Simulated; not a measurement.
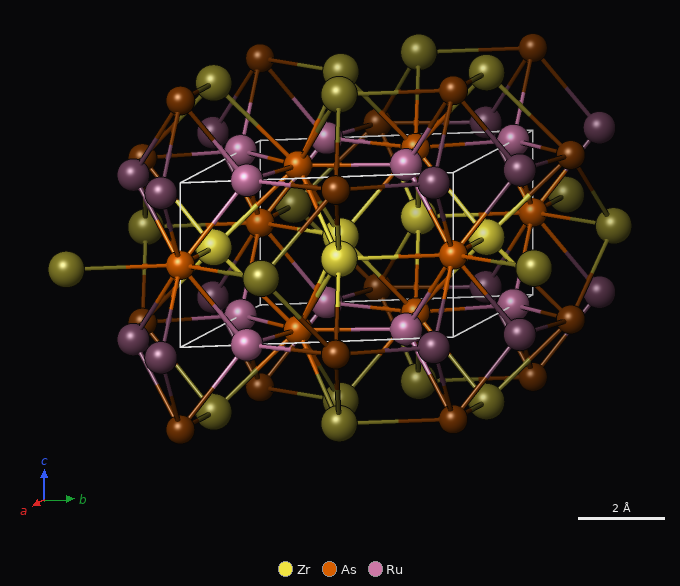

The input geometry (ball-and-stick view of the cell of the calculation, seen slightly off an axis; neighbours outside the cell are drawn fainter). An atom can appear more than once, as a periodic image.

# ZrRuAs: geometry relaxation (part 1 of 2)

The run: geometry relaxation of ZrRuAs (9 atoms in the cell). Method and program: DFT LDA, scalar-relativistic, plane waves, PAW, no spin polarisation.

The structure derives from a Materials Project entry.

### The input
```yaml
crystal:
  lattice:
    - [6.601385807, 0.0, 0.0]
    - [-3.3006929035, 5.716967809, 0.0]
    - [0.0, 0.0, 3.91891128]
  atoms:
    - { symbol: Zr, position: [0.41805964, 0.41805964, 0.5] }
    - { symbol: Zr, position: [0.58194036, 0.0, 0.5] }
    - { symbol: Zr, position: [0.0, 0.58194036, 0.5] }
    - { symbol: As, position: [0.0, 0.0, 0.5] }
    - { symbol: As, position: [0.66666667, 0.33333333, 0.0] }
    - { symbol: As, position: [0.33333333, 0.66666667, 0.0] }
    - { symbol: Ru, position: [0.0, 0.2437339, 0.0] }
    - { symbol: Ru, position: [0.2437339, 0.0, 0.0] }
    - { symbol: Ru, position: [0.7562661, 0.7562661, 0.0] }
basis:
  ecutwfc: 420
kpoints:
  mp_grid: { grid: [6, 6, 6] }
hamiltonian:
  xc: lda
scf:
  occupations: { method: gaussian, width: 0.1 }
output:
  forces: true
  stress: true
  eigenvalues: true
relax:
  adjacent_minimum: "off"
  f_tol: 0.05
  max_steps: 80
  cell: { stress_tol: 0.5 }
```

Hardware: 2 threads of Intel Xeon @ 2.50GHz (Skylake/Cascade Lake), 189 GiB of memory available, shared host.

Run as:
```bash
dft run input.yaml --threads 2 --pin off --max-ram 6144MiB --backend cpu --events-out ev --progress --plain --runs-dir out
```

### Output
```
Engine: dft, x86_64-unknown-linux-gnu
Pseudopotentials: kind: paw
Pseudopotential: Zr, paw, valence charge 12, recommended cutoff 420 eV (normal), Zr.paw
Pseudopotential: As, paw, valence charge 15, recommended cutoff 420 eV (normal), As.paw
Pseudopotential: Ru, paw, valence charge 16, recommended cutoff 420 eV (normal), Ru.paw
Functional definition: SPW92
  exchange = slater_x
  correlation = pw_c
Crystal: 9 atoms, lattice volume = 147.899 Å³
Basis set: ecut = 420 eV, 2881 PW (Γ)
Bands: 78, of which v1, the nominal top of the filled ones, is band 65 counted from 1 (64 counted from 0)
Symmetry: 12 space group operations
Space group: P-62m (ITA 189), of the structure as read, at distance tolerance 5.3e-5 Å
k-points: 28 of 216 (time reversal used)
Non-local potential: Zr, projectors of the file, l = 0: 3, l = 1: 2, l = 2: 2, l = 3: 2
Non-local potential: As, projectors of the file, l = 0: 2, l = 1: 2, l = 2: 3, l = 3: 1
Non-local potential: Ru, projectors of the file, l = 0: 3, l = 1: 2, l = 2: 2, l = 3: 1
PAW form: soft (Blöchl's): semilocal exchange-correlation on the pseudo side does not see the compensation charge
PAW frozen core: Zr, regenerated for the run's functional, and the local potential with it (the file was generated under x = pbe(κ = 0.804, μ = 0.2195149727645171), c = pbe(β = 0.06672455060314922))
PAW frozen core: As, regenerated for the run's functional, and the local potential with it (the file was generated under x = pbe(κ = 0.804, μ = 0.2195149727645171), c = pbe(β = 0.06672455060314922))
PAW frozen core: Ru, regenerated for the run's functional, and the local potential with it (the file was generated under x = pbe(κ = 0.804, μ = 0.2195149727645171), c = pbe(β = 0.06672455060314922))
PAW one-centre angular grid: Zr, 590 points (default); XC on 64 Gauss nodes
PAW one-centre angular grid: As, 590 points (default); XC on 64 Gauss nodes
PAW one-centre angular grid: Ru, 590 points (default); XC on 64 Gauss nodes
Initial density: superposition of atomic densities (neutral atoms: chi_scale 0, normalization atom), corrected by the library's trained network
Initial wavefunctions: pseudopotential atomic-orbital guess
Functional: x = slater, c = lda
SCF iter   1: F=—  HF=-43836.481654 eV  |F-HF|=—  |Δ(HF+E_count)|=         —  Δρ=7.84e-3  dr2=5.49e-2  ethr=1.77e-3  ⟨swp⟩=5.5  Hψ=7067  notcnv=0
preconditioner: auto → Kerker (q_TF=auto, 2.667 Å⁻¹)  [metal: Δε(μ)=0.031 eV  Ē_g=6.279 eV  σ=0.100 eV  W_gap=0.17  n_scr=44 (ndim 8)  ℏωp=21.8 eV  f_vac=0.000  D(μ)=6.74/eV (n_scr^D=56)]
SCF iter   2: F=—  HF=-43836.472310 eV  |F-HF|=—  |Δ(HF+E_count)|=   9.34e-3  Δρ=4.18e-3  dr2=1.96e-2  ethr=4.26e-5  ⟨swp⟩=1.6  Hψ=2572  notcnv=0
SCF iter   3: F=—  HF=-43836.467131 eV  |F-HF|=—  |Δ(HF+E_count)|=   5.18e-3  Δρ=5.08e-4  dr2=6.87e-4  ethr=1.52e-5  ⟨swp⟩=2.0  Hψ=2734  notcnv=0
SCF iter   4: F=—  HF=-43836.466891 eV  |F-HF|=—  |Δ(HF+E_count)|=   2.39e-4  Δρ=2.18e-4  dr2=1.21e-4  ethr=5.33e-7  ⟨swp⟩=2.0  Hψ=3277  notcnv=0
SCF iter   5: F=—  HF=-43836.466822 eV  |F-HF|=—  |Δ(HF+E_count)|=   6.90e-5  Δρ=8.26e-5  dr2=1.50e-5  ethr=9.40e-8  ⟨swp⟩=2.0  Hψ=3417  notcnv=0
SCF iter   6: F=—  HF=-43836.466817 eV  |F-HF|=—  |Δ(HF+E_count)|=   5.71e-6  Δρ=1.94e-5  dr2=9.67e-7  ethr=1.16e-8  ⟨swp⟩=2.0  Hψ=3648  notcnv=0
SCF iter   7: F=-43836.466816 eV  HF=-43836.466816 eV  |F-HF|=5.27e-8  |Δ(HF+E_count)|=   2.71e-7  Δρ=5.50e-6  dr2=6.49e-8  ethr=7.75e-11  ⟨swp⟩=6.9  Hψ=9212  notcnv=0
SCF 1 converged in 7 iterations: F = -43836.466816 eV  dr2 = 6.49e-8
  greatest PAW one-centre occupation: 0.999 electrons in one spin orbital (limit 2), on the As atom at site 3 (counted from 0), in its partial waves of l = 2
relax step   1: F+E_penalty+E_count = -43836.46681618 eV  Δ(F+E_penalty+E_count) = +0.000e0 eV  max|allowed force component| = 7.843e-2 eV/Å  Δτ_max = 0.0000 Å  P = -8.334 GPa  Ω = 147.899 Å³  (7 SCF iters, dr2 threshold 1.00e-7 eV, accepted)
Crystal: 9 atoms, lattice volume = 133.810 Å³
Basis set: ecut = 420 eV, 2653 PW (Γ)
Initial density: handed on by an earlier stage of this run
Initial wavefunctions: those handed on with the density
iter 1 solved again at ethr=1.31e-3 eV; its pass at ethr=3.10e-3 eV (dr2=1.69e0 eV) is discarded
SCF iter   1: F=—  HF=-43836.485533 eV  |F-HF|=—  |Δ(HF+E_count)|=         —  Δρ=2.20e-2  dr2=1.69e0  ethr=1.31e-3  ⟨swp⟩=1.0  Hψ=10303  notcnv=0
preconditioner: auto → Kerker (q_TF=auto, 2.712 Å⁻¹)  [metal: Δε(μ)=0.040 eV  Ē_g=6.791 eV  σ=0.100 eV  W_gap=0.22  n_scr=44 (ndim 8)  ℏωp=22.9 eV  f_vac=0.000  D(μ)=7.84/eV (n_scr^D=68)]
SCF iter   2: F=—  HF=-43836.349362 eV  |F-HF|=—  |Δ(HF+E_count)|=   1.36e-1  Δρ=1.09e-2  dr2=4.80e-1  ethr=1.31e-3  ⟨swp⟩=2.0  Hψ=2412  notcnv=0
SCF iter   3: F=—  HF=-43836.294663 eV  |F-HF|=—  |Δ(HF+E_count)|=   5.47e-2  Δρ=1.81e-3  dr2=1.40e-2  ethr=3.72e-4  ⟨swp⟩=2.0  Hψ=2695  notcnv=0
SCF iter   4: F=—  HF=-43836.292435 eV  |F-HF|=—  |Δ(HF+E_count)|=   2.23e-3  Δρ=4.94e-4  dr2=7.42e-4  ethr=1.08e-5  ⟨swp⟩=2.1  Hψ=3701  notcnv=0
SCF iter   5: F=—  HF=-43836.291874 eV  |F-HF|=—  |Δ(HF+E_count)|=   5.60e-4  Δρ=2.78e-4  dr2=1.32e-4  ethr=5.75e-7  ⟨swp⟩=2.0  Hψ=3506  notcnv=0
SCF iter   6: F=—  HF=-43836.291850 eV  |F-HF|=—  |Δ(HF+E_count)|=   2.46e-5  Δρ=5.13e-5  dr2=1.00e-5  ethr=1.02e-7  ⟨swp⟩=2.0  Hψ=2690  notcnv=0
SCF iter   7: F=-43836.291847 eV  HF=-43836.291847 eV  |F-HF|=3.49e-7  |Δ(HF+E_count)|=   2.43e-6  Δρ=1.49e-5  dr2=4.66e-7  ethr=6.98e-10  ⟨swp⟩=5.5  Hψ=9031  notcnv=0
SCF 2 converged in 7 iterations: F = -43836.291847 eV  dr2 = 4.66e-7
relax step   2: F+E_penalty+E_count = -43836.29184702 eV  Δ(F+E_penalty+E_count) = +1.750e-1 eV  max|allowed force component| = 1.218e-1 eV/Å  Δτ_max = 0.0072 Å  P = +14.492 GPa  Ω = 133.810 Å³  energy of the carried Pulay correction = +3.171e-3 eV  (7 SCF iters, dr2 threshold 9.00e-7 eV, rejected (line search))
Crystal: 9 atoms, lattice volume = 142.446 Å³
Basis set: ecut = 420 eV, 2797 PW (Γ)
iter 1 solved again at ethr=6.03e-4 eV; its pass at ethr=3.10e-3 eV (dr2=7.78e-1 eV) is discarded
SCF iter   1: F=—  HF=-43836.721770 eV  |F-HF|=—  |Δ(HF+E_count)|=         —  Δρ=1.44e-2  dr2=7.81e-1  ethr=6.03e-4  ⟨swp⟩=1.1  Hψ=9301  notcnv=0
preconditioner: auto → Kerker (q_TF=auto, 2.684 Å⁻¹)  [metal: Δε(μ)=0.053 eV  Ē_g=6.560 eV  σ=0.100 eV  W_gap=0.29  n_scr=44 (ndim 8)  ℏωp=22.2 eV  f_vac=0.000  D(μ)=6.10/eV (n_scr^D=56)]
SCF iter   2: F=—  HF=-43836.656813 eV  |F-HF|=—  |Δ(HF+E_count)|=   6.50e-2  Δρ=6.85e-3  dr2=2.08e-1  ethr=6.03e-4  ⟨swp⟩=1.1  Hψ=2187  notcnv=0
SCF iter   3: F=—  HF=-43836.632976 eV  |F-HF|=—  |Δ(HF+E_count)|=   2.38e-2  Δρ=1.13e-3  dr2=5.25e-3  ethr=1.62e-4  ⟨swp⟩=1.9  Hψ=2292  notcnv=0
SCF iter   4: F=—  HF=-43836.632141 eV  |F-HF|=—  |Δ(HF+E_count)|=   8.34e-4  Δρ=2.71e-4  dr2=2.25e-4  ethr=4.07e-6  ⟨swp⟩=2.4  Hψ=3799  notcnv=0
SCF iter   5: F=—  HF=-43836.631987 eV  |F-HF|=—  |Δ(HF+E_count)|=   1.55e-4  Δρ=1.54e-4  dr2=6.25e-5  ethr=1.74e-7  ⟨swp⟩=2.0  Hψ=3955  notcnv=0
SCF iter   6: F=—  HF=-43836.631970 eV  |F-HF|=—  |Δ(HF+E_count)|=   1.69e-5  Δρ=3.98e-5  dr2=5.07e-6  ethr=4.84e-8  ⟨swp⟩=2.0  Hψ=2821  notcnv=0
SCF iter   7: F=—  HF=-43836.631975 eV  |F-HF|=—  |Δ(HF+E_count)|=   5.56e-6  Δρ=1.47e-5  dr2=4.74e-7  ethr=3.93e-9  ⟨swp⟩=2.0  Hψ=2759  notcnv=0
SCF iter   8: F=—  HF=-43836.631975 eV  |F-HF|=—  |Δ(HF+E_count)|=   8.17e-8  Δρ=2.41e-6  dr2=1.06e-8  ethr=3.68e-10  ⟨swp⟩=2.0  Hψ=2807  notcnv=0
SCF iter   9: F=-43836.631975 eV  HF=-43836.631975 eV  |F-HF|=3.99e-9  |Δ(HF+E_count)|=   2.10e-9  Δρ=7.70e-7  dr2=1.38e-9  ethr=6.98e-12  ⟨swp⟩=4.2  Hψ=6964  notcnv=0
the search or the solves at the SCF's close seem to have found levels that the self-consistency loop had missed (the run counts 1). By its estimate they hold under 1e-12 electrons; where the run keeps them, the occupations were computed again with them
SCF 3 converged in 9 iterations: F = -43836.631975 eV  dr2 = 1.38e-9
relax step   3: F+E_penalty+E_count = -43836.63197507 eV  Δ(F+E_penalty+E_count) = -1.652e-1 eV  max|allowed force component| = 8.840e-2 eV/Å  Δτ_max = 0.0044 Å  P = -0.918 GPa  Ω = 142.446 Å³  energy of the carried Pulay correction = +1.191e-3 eV  (9 SCF iters, accepted)
Crystal: 9 atoms, lattice volume = 141.826 Å³
Basis set: ecut = 420 eV, 2761 PW (Γ)
iter 1 solved again at ethr=3.04e-6 eV; its pass at ethr=3.10e-3 eV (dr2=3.92e-3 eV) is discarded
SCF iter   1: F=—  HF=-43836.635109 eV  |F-HF|=—  |Δ(HF+E_count)|=         —  Δρ=1.21e-3  dr2=3.93e-3  ethr=3.04e-6  ⟨swp⟩=2.0  Hψ=9098  notcnv=0
preconditioner: auto → Kerker (q_TF=auto, 2.686 Å⁻¹)  [metal: Δε(μ)=0.034 eV  Ē_g=6.510 eV  σ=0.100 eV  W_gap=0.19  n_scr=44 (ndim 8)  ℏωp=22.3 eV  f_vac=0.000  D(μ)=6.42/eV (n_scr^D=56)]
SCF iter   2: F=—  HF=-43836.634742 eV  |F-HF|=—  |Δ(HF+E_count)|=   3.67e-4  Δρ=5.90e-4  dr2=9.88e-4  ethr=3.04e-6  ⟨swp⟩=1.0  Hψ=2184  notcnv=0
SCF iter   3: F=—  HF=-43836.634603 eV  |F-HF|=—  |Δ(HF+E_count)|=   1.39e-4  Δρ=9.52e-5  dr2=2.87e-5  ethr=7.66e-7  ⟨swp⟩=1.7  Hψ=2248  notcnv=0
SCF iter   4: F=—  HF=-43836.634591 eV  |F-HF|=—  |Δ(HF+E_count)|=   1.19e-5  Δρ=2.55e-5  dr2=1.54e-6  ethr=2.22e-8  ⟨swp⟩=2.0  Hψ=3410  notcnv=0
iter 5 did not close the SCF: its close was put off for the readings that it lacked (scf_convergence_deferred on its scf_iter line)
SCF iter   5: F=-43836.634590 eV  HF=-43836.634590 eV  |F-HF|=1.39e-7  |Δ(HF+E_count)|=   8.75e-7  Δρ=1.34e-5  dr2=2.27e-7  ethr=1.20e-9  ⟨swp⟩=2.0  Hψ=3635  notcnv=0
SCF iter   6: F=-43836.634590 eV  HF=-43836.634590 eV  |F-HF|=5.15e-9  |Δ(HF+E_count)|=   4.76e-8  Δρ=2.79e-6  dr2=8.75e-9  ethr=1.76e-10  ⟨swp⟩=1.7  Hψ=6421  notcnv=0
SCF 4 converged in 6 iterations: F = -43836.634590 eV  dr2 = 8.75e-9
relax step   4: F+E_penalty+E_count = -43836.63459022 eV  Δ(F+E_penalty+E_count) = -2.615e-3 eV  max|allowed force component| = 5.196e-3 eV/Å  Δτ_max = 0.0044 Å  P = -0.002 GPa  Ω = 141.826 Å³  energy of the carried Pulay correction = +1.329e-3 eV  (6 SCF iters, dr2 threshold 9.00e-7 eV, accepted)
Initial wavefunctions: pseudopotential atomic-orbital guess (no wavefunctions were taken with the density)
iter 1 solved again at ethr=8.79e-8 eV; its pass at ethr=3.10e-3 eV (dr2=1.13e-4 eV) is discarded
SCF iter   1: F=—  HF=-43836.633368 eV  |F-HF|=—  |Δ(HF+E_count)|=         —  Δρ=3.87e-5  dr2=3.37e-7  ethr=8.79e-8  ⟨swp⟩=3.0  Hψ=13012  notcnv=0
preconditioner: auto → Kerker (q_TF=auto, 2.686 Å⁻¹)  [metal: Δε(μ)=0.035 eV  Ē_g=6.515 eV  σ=0.100 eV  W_gap=0.20  n_scr=44 (ndim 8)  ℏωp=22.3 eV  f_vac=0.000  D(μ)=6.37/eV (n_scr^D=56)]
SCF iter   2: F=—  HF=-43836.633363 eV  |F-HF|=—  |Δ(HF+E_count)|=   4.64e-6  Δρ=2.27e-5  dr2=2.07e-7  ethr=2.61e-10  ⟨swp⟩=2.1  Hψ=3668  notcnv=0
SCF iter   3: F=—  HF=-43836.633363 eV  |F-HF|=—  |Δ(HF+E_count)|=   2.12e-8  Δρ=9.29e-6  dr2=4.36e-8  ethr=1.61e-10  ⟨swp⟩=2.0  Hψ=2234  notcnv=0
iter 4 did not close the SCF: its close was put off for the readings that it lacked (scf_convergence_deferred on its scf_iter line)
SCF iter   4: F=-43836.633363 eV  HF=-43836.633363 eV  |F-HF|=9.39e-10  |Δ(HF+E_count)|=   1.55e-8  Δρ=1.25e-6  dr2=1.53e-9  ethr=3.38e-11  ⟨swp⟩=2.0  Hψ=3175  notcnv=0
iter 5 did not close the SCF: its close was put off for the readings that it lacked (scf_convergence_deferred on its scf_iter line)
SCF iter   5: F=-43836.633363 eV  HF=-43836.633363 eV  |F-HF|=4.37e-11  |Δ(HF+E_count)|=  2.84e-10  Δρ=1.91e-7  dr2=4.85e-11  ethr=1.19e-12  ⟨swp⟩=2.0  Hψ=3608  notcnv=0
SCF iter   6: F=-43836.633363 eV  HF=-43836.633363 eV  |F-HF|=1.46e-11  |Δ(HF+E_count)|=  1.46e-11  Δρ=3.62e-8  dr2=1.99e-12  ethr=1.00e-12  ⟨swp⟩=2.0  Hψ=5837  notcnv=0
SCF 5 converged in 6 iterations: F = -43836.633363 eV  dr2 = 1.99e-12
relax step   5: F+E_penalty+E_count = -43836.63336331 eV  Δ(F+E_penalty+E_count) = +1.227e-3 eV  max|allowed force component| = 5.338e-3 eV/Å  Δτ_max = 0.0000 Å  P = -0.006 GPa  Ω = 141.826 Å³  stress off target by 1.13e-1 GPa  SCF on the basis re-selected at this cell (its energy is not comparable with the rows above)  (6 SCF iters)
```

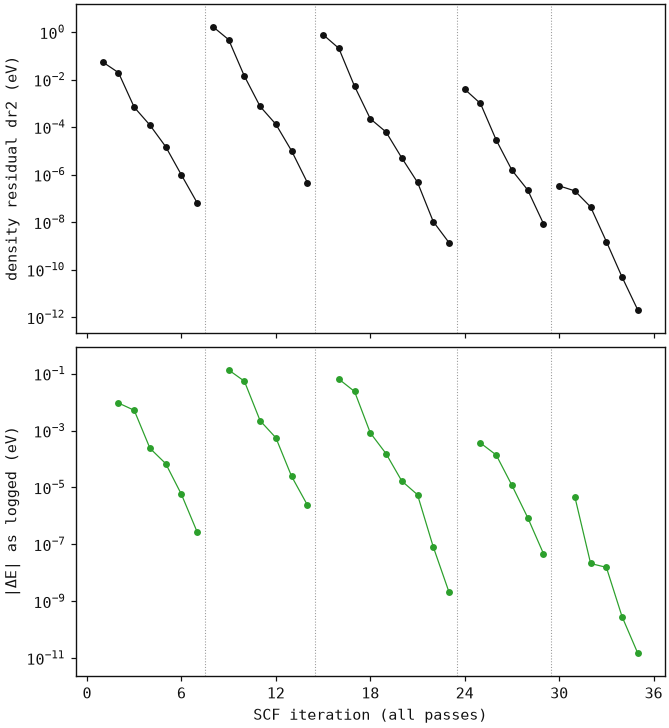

Convergence of the self-consistent field: density residual dr2 and size of the energy change against the SCF iteration. The dotted lines part the SCF passes of the relaxation: geometry steps, rejected trials and re-solves on a re-selected basis. The 5 passes take 6 to 9 iterations each, 35 in all.

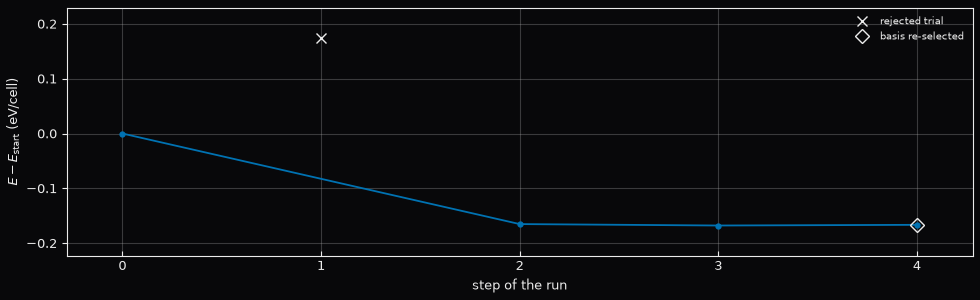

Progress of the relaxation, step by step (the first geometry is step 0 here and step 1 in the log).

Run time: the LDA cell relaxation behind this (9 atoms in its input) took 2.7 min (wall time) on 2 threads of Intel Xeon at 2.5 GHz (Skylake/Cascade Lake). The machine was shared with other jobs. The program was a development build.
